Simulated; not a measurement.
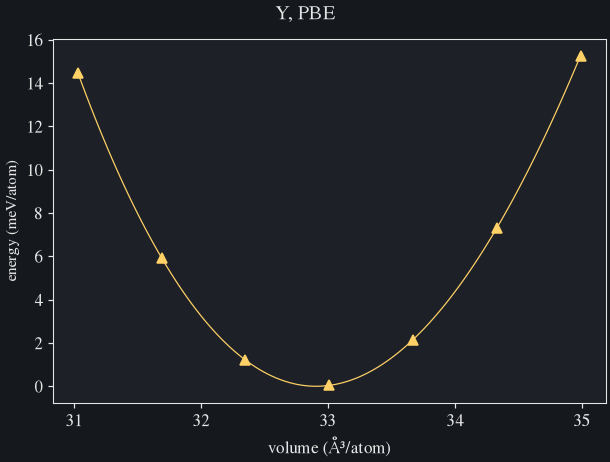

Plotted: energy against volume for Y, space group P6_3/mmc (No. 194).

The given structure:
```xyz
2
Lattice="3.6474 0.0000 0.0000 -1.8237 3.1587 0.0000 0.0000 0.0000 5.7306" Properties=species:S:1:pos:R:3 pbc="T T T"
Y     1.8237    1.0529    4.2980
Y     0.0000    2.1058    1.4326
```

Computed with an electronic-structure code: plane-wave DFT, no spin polarisation; energies at scaled volumes of the given cell, shape and fractions fixed, counted from the fit's minimum, third-order Birch-Murnaghan fit. Level: PBE.

k mesh 8×8×5; occupations Fermi–Dirac; smearing width 0.05 eV; potentials built-in PAW; wave cutoff 420 eV; density cutoff 1680 eV.

From this curve and the settings, what does the calculation give for the pressure at the same points?

The pressure falls from 2.56 GPa at volume 31.03 Å³/atom to −2.25 GPa at 34.99 Å³/atom, and changes sign near 32.92 Å³/atom.

```json
{"volume (Å³/atom)": "31.03", "pressure (GPa)": "2.56"}
{"volume (Å³/atom)": "31.69", "pressure (GPa)": "1.60"}
{"volume (Å³/atom)": "32.35", "pressure (GPa)": "0.70"}
{"volume (Å³/atom)": "33.01", "pressure (GPa)": "-0.12"}
{"volume (Å³/atom)": "33.67", "pressure (GPa)": "-0.89"}
{"volume (Å³/atom)": "34.33", "pressure (GPa)": "-1.60"}
{"volume (Å³/atom)": "34.99", "pressure (GPa)": "-2.25"}
```

Caveats: shape and atomic fractions are frozen while scaling, which makes layered, chain and framework solids too stiff.

Time and hardware: the PBE equation of state behind this (2 atoms in its input) needed 8.1 s (wall time) on 2 threads of Arm Neoverse V1. The host was shared with other jobs. The program was a development build.
